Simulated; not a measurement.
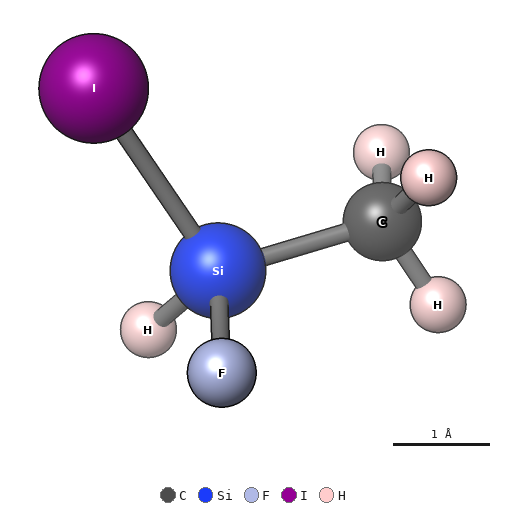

The input geometry (ball-and-stick view, seen at a tilt). Bond lengths as drawn: C–H 1.09 Å, C–Si 1.85 Å, F–Si 1.60 Å, H–Si 1.48 Å and I–Si 2.44 Å.

## Molecular dynamics of CH₄FISi (part 1 of 2)

- system: CH₄FISi
- method: RKS PBE/def2-SVP

The geometry comes from this level: PBE0-D4/def2-TZVP.

### The program's output
```
Functional definition: PBE
  name "PBE"
  cite "Perdew, Burke & Ernzerhof, Phys. Rev. Lett. 77, 3865 (1996) doi:10.1103/PhysRevLett.77.3865"
  parent pbe
  parameter kappa = 0.804
  parameter beta = 0.06672455060314922
  exchange = pbe_x(kappa = kappa, mu = beta*pi^2/3)
  correlation = pbe_c(beta = beta)
1050 factors; their error is unknown
mean field evaluation 1: about -19778.9135 eV, gradient 5.8e1 eV
mean field evaluation 2: about -19766.8102 eV, gradient 8.9e1 eV
mean field evaluation 4: about -19786.3302 eV, gradient 7.0e0 eV
mean field evaluation 8: about -19786.4264 eV, gradient 1.3e-1 eV
mean field evaluation 16: about -19786.3764 eV, gradient 1.2e-4 eV
mean field -19786.37643311 eV, -727.1359222293 hartree, gradient 2.4e-5 eV, S^2 0.000000; 0 other end points of the search recorded, 0 dependent functions left out
the calculation of the forces begins
reference -19786.37646530 eV, -727.1359234119 hartree; 29, 29 occupied and 63, 63 virtual orbitals, 1050 factors
md step     0: t =     0.00 fs  T =   500.0 K  F+E_penalty+E_count = -19786.37643311 eV  E_kin = 0.387780 eV  conserved = -19785.98865312 eV  (26 SCF iters)
these checks for a lower state are left out or cut short: starts, cluster_reference, orbital_swaps, neighbouring_geometries, increment
1050 factors; their error is unknown
mean field -19786.35788794 eV, -727.1352407067 hartree, gradient 1.4e-5 eV, S^2 0.000000; 0 other end points of the search recorded, 0 dependent functions left out
[... from here on the field's lines of each further geometry are left out, up to the last ...]
md step     1: t =     0.50 fs  T =   476.6 K  F+E_penalty+E_count = -19786.35788794 eV  E_kin = 0.369608 eV  conserved = -19785.98828033 eV  (28 SCF iters)
md step     2: t =     1.00 fs  T =   448.6 K  F+E_penalty+E_count = -19786.33571765 eV  E_kin = 0.347895 eV  conserved = -19785.98782306 eV  (28 SCF iters)
md step     3: t =     1.50 fs  T =   424.9 K  F+E_penalty+E_count = -19786.31699521 eV  E_kin = 0.329530 eV  conserved = -19785.98746507 eV  (28 SCF iters)
md step     4: t =     2.00 fs  T =   412.4 K  F+E_penalty+E_count = -19786.30721396 eV  E_kin = 0.319848 eV  conserved = -19785.98736589 eV  (28 SCF iters)
md step     5: t =     2.50 fs  T =   413.0 K  F+E_penalty+E_count = -19786.30790084 eV  E_kin = 0.320336 eV  conserved = -19785.98756482 eV  (28 SCF iters)
md step     6: t =     3.00 fs  T =   423.0 K  F+E_penalty+E_count = -19786.31602713 eV  E_kin = 0.328072 eV  conserved = -19785.98795517 eV  (29 SCF iters)
md step     7: t =     3.50 fs  T =   434.8 K  F+E_penalty+E_count = -19786.32559080 eV  E_kin = 0.337239 eV  conserved = -19785.98835200 eV  (29 SCF iters)
md step     8: t =     4.00 fs  T =   440.7 K  F+E_penalty+E_count = -19786.33039699 eV  E_kin = 0.341801 eV  conserved = -19785.98859593 eV  (28 SCF iters)
md step     9: t =     4.50 fs  T =   435.7 K  F+E_penalty+E_count = -19786.32650722 eV  E_kin = 0.337887 eV  conserved = -19785.98861991 eV  (28 SCF iters)
md step    10: t =     5.00 fs  T =   418.9 K  F+E_penalty+E_count = -19786.31334349 eV  E_kin = 0.324894 eV  conserved = -19785.98844963 eV  (28 SCF iters)
md step    11: t =     5.50 fs  T =   393.5 K  F+E_penalty+E_count = -19786.29337806 eV  E_kin = 0.305214 eV  conserved = -19785.98816384 eV  (28 SCF iters)
md step    12: t =     6.00 fs  T =   365.0 K  F+E_penalty+E_count = -19786.27095925 eV  E_kin = 0.283106 eV  conserved = -19785.98785338 eV  (28 SCF iters)
md step    13: t =     6.50 fs  T =   339.5 K  F+E_penalty+E_count = -19786.25090805 eV  E_kin = 0.263316 eV  conserved = -19785.98759238 eV  (28 SCF iters)
md step    14: t =     7.00 fs  T =   322.2 K  F+E_penalty+E_count = -19786.23731894 eV  E_kin = 0.249886 eV  conserved = -19785.98743246 eV  (28 SCF iters)
md step    15: t =     7.50 fs  T =   316.3 K  F+E_penalty+E_count = -19786.23272179 eV  E_kin = 0.245323 eV  conserved = -19785.98739888 eV  (28 SCF iters)
md step    16: t =     8.00 fs  T =   322.5 K  F+E_penalty+E_count = -19786.23763581 eV  E_kin = 0.250138 eV  conserved = -19785.98749821 eV  (28 SCF iters)
md step    17: t =     8.50 fs  T =   338.8 K  F+E_penalty+E_count = -19786.25046577 eV  E_kin = 0.262749 eV  conserved = -19785.98771689 eV  (29 SCF iters)
md step    18: t =     9.00 fs  T =   360.7 K  F+E_penalty+E_count = -19786.26773845 eV  E_kin = 0.279719 eV  conserved = -19785.98801971 eV  (28 SCF iters)
md step    19: t =     9.50 fs  T =   382.1 K  F+E_penalty+E_count = -19786.28470141 eV  E_kin = 0.296355 eV  conserved = -19785.98834636 eV  (29 SCF iters)
the calculation of the forces begins
reference -19786.29634932 eV, -727.1329792041 hartree; 29, 29 occupied and 63, 63 virtual orbitals, 1050 factors
1050 factors; their error is unknown
mean field evaluation 192: about -19786.2963 eV, gradient 1.1e-2 eV
mean field -19786.29631727 eV, -727.1329780265 hartree, gradient 1.5e-5 eV, S^2 0.000000; 1 other end points of the search recorded, 0 dependent functions left out
the calculation of the forces begins
reference -19786.29634932 eV, -727.1329792041 hartree; 29, 29 occupied and 63, 63 virtual orbitals, 1050 factors
md step    20: t =    10.00 fs  T =   396.8 K  F+E_penalty+E_count = -19786.29631727 eV  E_kin = 0.307704 eV  conserved = -19785.98861288 eV  (27 SCF iters)
```

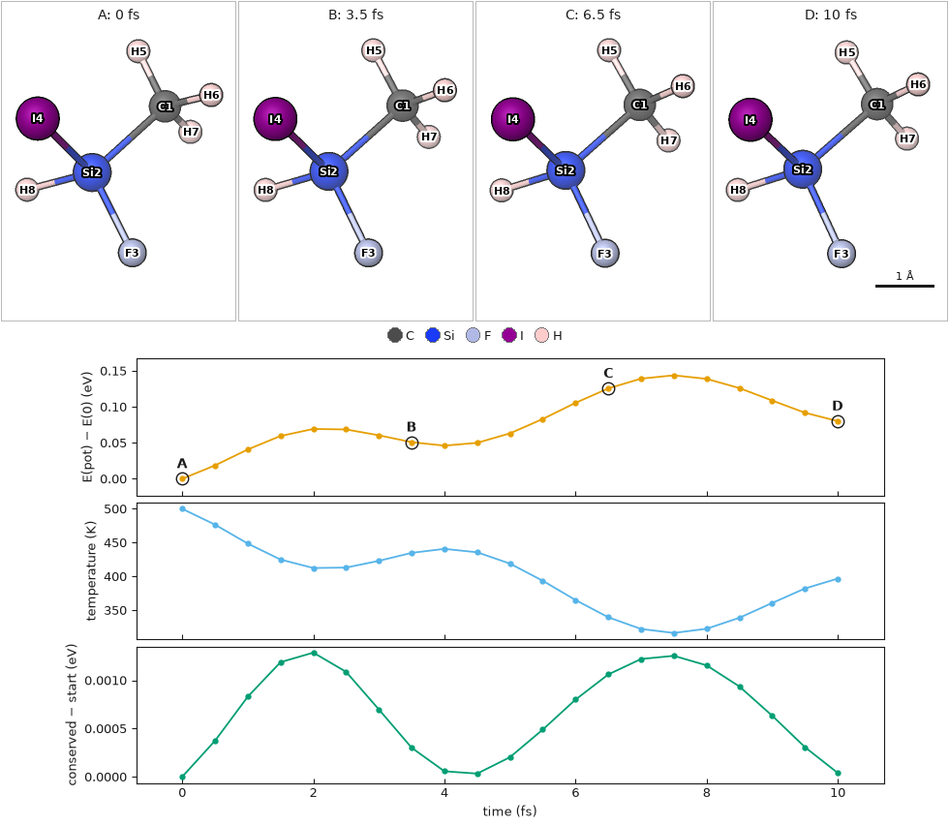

Frames of the molecular dynamics (ball-and-stick, seen at a tilt) above the curves, on which the letters mark them. The trajectory kept here has 21 frames over 10 fs. The temperature starts at 500 K, ranges from 316 to 500 K and averages 360 K over the second half. The potential energy ends 0.080 eV above its first value. The conserved quantity stays within 0.0013 eV. After an unweighted best fit of the last frame on the first, the root-mean-square displacement is 0.10 Å.

```
Total energy: -19786.29634932 eV, -727.1329792041 hartree
Atom 0 at    -0.194659     1.019353     0.168352 Å, force    -0.159951    -0.546712     0.344177 eV/Å
Atom 1 at     0.269099    -0.748770    -0.222123 Å, force     1.863513     0.363754    -0.079851 eV/Å
Atom 2 at     1.241790    -1.369049     0.967684 Å, force    -0.215866     0.309071    -0.202924 eV/Å
Atom 3 at    -1.597152    -2.177753    -0.325655 Å, force    -1.241458    -0.847705    -0.163416 eV/Å
Atom 4 at    -0.714370     1.428829    -0.717148 Å, force     0.165876     0.302515    -0.061387 eV/Å
Atom 5 at    -0.917653     1.035976     1.020747 Å, force     0.341155     0.121468    -0.136495 eV/Å
Atom 6 at     0.754791     1.543518     0.422983 Å, force    -0.339246     0.218413    -0.112745 eV/Å
Atom 7 at     1.109820    -0.868703    -1.502751 Å, force    -0.414023     0.079196     0.412641 eV/Å
Dipole moment:    -0.112387     0.380456    -0.128895 e Å
```

### Trajectory as extended XYZ (Å, eV, eV/Å), 21 frames, from step=0 to step=20
```
8
Properties=species:S:1:pos:R:3:forces:R:3 step=0 time_fs=0.0 energy=-19786.37643 temperature=500.0
C    -0.1684    0.9932    0.1864    0.0289  -0.1694  -0.0607
Si    0.3345   -0.7412   -0.1990   -0.6320   0.3574  -0.8533
F     1.2739   -1.2918    0.9681    0.9151  -0.5256   1.1325
I    -1.6192   -2.1888   -0.3333   -0.3170  -0.2185  -0.0312
H    -0.8026    1.3889   -0.6099   -0.3188   0.2216  -0.3918
H    -0.7255    1.0338    1.1244   -0.2821   0.0322   0.4768
H     0.7181    1.6270    0.2756    0.4387   0.3214   0.0453
H     1.0814   -0.8782   -1.4682    0.1672  -0.0190  -0.3176
8
Properties=species:S:1:pos:R:3:forces:R:3 step=1 time_fs=0.5 energy=-19786.35789 temperature=476.6
C    -0.1691    0.9956    0.1862   -0.0430  -0.4811  -0.4495
Si    0.3313   -0.7420   -0.1999   -0.6208   0.3985  -0.7102
F     1.2716   -1.2953    0.9672    0.8851  -0.5030   1.1029
I    -1.6180   -2.1881   -0.3329   -0.3631  -0.2490  -0.0392
H    -0.8041    1.3845   -0.6129   -0.2556   0.2614  -0.4146
H    -0.7330    1.0322    1.1060   -0.4865   0.0479   0.8740
H     0.7177    1.6113    0.2847    0.6687   0.5530   0.0539
H     1.0798   -0.8775   -1.4616    0.2152  -0.0276  -0.4173
8
Properties=species:S:1:pos:R:3:forces:R:3 step=2 time_fs=1.0 energy=-19786.33572 temperature=448.6
C    -0.1698    0.9979    0.1859   -0.1164  -0.7251  -0.8023
Si    0.3279   -0.7427   -0.2009   -0.5932   0.4318  -0.5763
F     1.2694   -1.2989    0.9664    0.8488  -0.4764   1.0652
I    -1.6168   -2.1875   -0.3325   -0.4099  -0.2801  -0.0473
H    -0.8063    1.3806   -0.6169   -0.1664   0.2862  -0.4038
H    -0.7416    1.0307    1.0898   -0.6594   0.0600   1.2020
H     0.7188    1.5969    0.2940    0.8423   0.7377   0.0624
H     1.0787   -0.8769   -1.4560    0.2542  -0.0341  -0.4999
8
Properties=species:S:1:pos:R:3:forces:R:3 step=3 time_fs=1.5 energy=-19786.31700 temperature=424.9
C    -0.1706    1.0001    0.1855   -0.1873  -0.8851  -1.0658
Si    0.3246   -0.7433   -0.2019   -0.5463   0.4565  -0.4570
F     1.2673   -1.3026    0.9658    0.8067  -0.4460   1.0199
I    -1.6156   -2.1869   -0.3321   -0.4571  -0.3117  -0.0554
H    -0.8088    1.3775   -0.6219   -0.0573   0.2984  -0.3632
H    -0.7519    1.0293    1.0764   -0.7695   0.0681   1.4160
H     0.7219    1.5842    0.3034    0.9297   0.8578   0.0661
H     1.0782   -0.8764   -1.4515    0.2811  -0.0381  -0.5605
8
Properties=species:S:1:pos:R:3:forces:R:3 step=4 time_fs=2.0 energy=-19786.30721 temperature=412.4
C    -0.1713    1.0020    0.1848   -0.2543  -0.9554  -1.1988
Si    0.3211   -0.7440   -0.2029   -0.4776   0.4725  -0.3569
F     1.2654   -1.3063    0.9653    0.7592  -0.4121   0.9677
I    -1.6144   -2.1863   -0.3317   -0.5049  -0.3438  -0.0635
H    -0.8115    1.3751   -0.6277    0.0637   0.3011  -0.2992
H    -0.7639    1.0281    1.0663   -0.7914   0.0728   1.4861
H     0.7273    1.5736    0.3129    0.9118   0.9041   0.0603
H     1.0784   -0.8759   -1.4485    0.2934  -0.0392  -0.5956
8
Properties=species:S:1:pos:R:3:forces:R:3 step=5 time_fs=2.5 energy=-19786.30790 temperature=413.0
C    -0.1722    1.0038    0.1839   -0.3174  -0.9423  -1.1838
Si    0.3177   -0.7445   -0.2040   -0.3862   0.4800  -0.2785
F     1.2635   -1.3100    0.9649    0.7069  -0.3750   0.9091
I    -1.6132   -2.1857   -0.3313   -0.5529  -0.3762  -0.0715
H    -0.8140    1.3734   -0.6343    0.1883   0.2975  -0.2193
H    -0.7779    1.0270    1.0599   -0.7139   0.0749   1.4056
H     0.7348    1.5652    0.3226    0.7855   0.8784   0.0415
H     1.0794   -0.8756   -1.4468    0.2897  -0.0373  -0.6031
8
Properties=species:S:1:pos:R:3:forces:R:3 step=6 time_fs=3.0 energy=-19786.31603 temperature=423.0
C    -0.1730    1.0055    0.1827   -0.3757  -0.8623  -1.0311
Si    0.3142   -0.7451   -0.2051   -0.2723   0.4800  -0.2226
F     1.2617   -1.3139    0.9646    0.6504  -0.3350   0.8450
I    -1.6120   -2.1851   -0.3309   -0.6012  -0.4089  -0.0795
H    -0.8161    1.3724   -0.6414    0.3082   0.2904  -0.1313
H    -0.7936    1.0262    1.0568   -0.5442   0.0760   1.1939
H     0.7442    1.5589    0.3324    0.5651   0.7926   0.0085
H     1.0810   -0.8753   -1.4466    0.2697  -0.0326  -0.5829
```

Timing: the run behind this (8 atoms in its input) took 18 s (wall time) on 4 threads of Arm Neoverse V1. Command: `dft run in.yaml --threads 4 --pin off --events-out ev --progress --plain --max-ram 10444MiB`. The host was shared with other jobs. The program was a development build.
